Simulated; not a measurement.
# Vibrational modes of TaSe₂

TaSe₂ in the hexagonal space group P6₃/mmc; a = 3.417 Å and c = 12.649 Å. The arrows show how the atoms move in two of the vibrations at the zone centre; half a period later all arrows turn round. Modes computed with PBEsol by linear response (a plane-wave cutoff of 420 eV and 15 × 15 × 4 k-points), at the computed lattice constants.

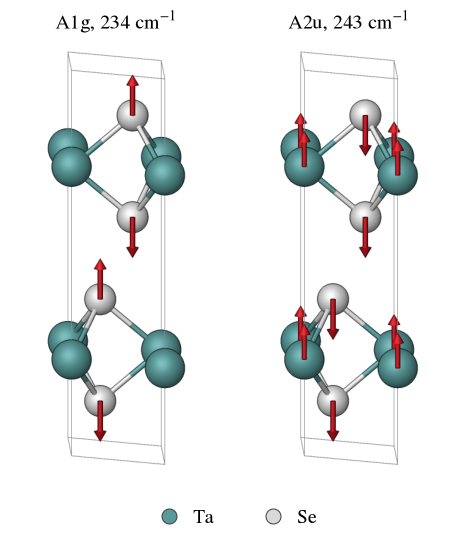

The A1g mode at 234 cm⁻¹: only Se atoms move. The A2u mode at 243 cm⁻¹: Se has 53 % of the kinetic energy.

Its layers are held together partly by dispersion forces, which PBEsol leaves out, so spacings and soft modes between them are uncertain. Below a transition temperature real TaSe₂ is distorted by a charge-density wave; this is the undistorted cell.

Measured cost: 8 s on 1 × NVIDIA GB200 (shared by up to 2 runs) with 16 threads of Arm Neoverse V2, shared host (DFPT phonons, PBEsol, TaSe2, 6 atoms, k-mesh 15×15×4, cutoff 420 eV).
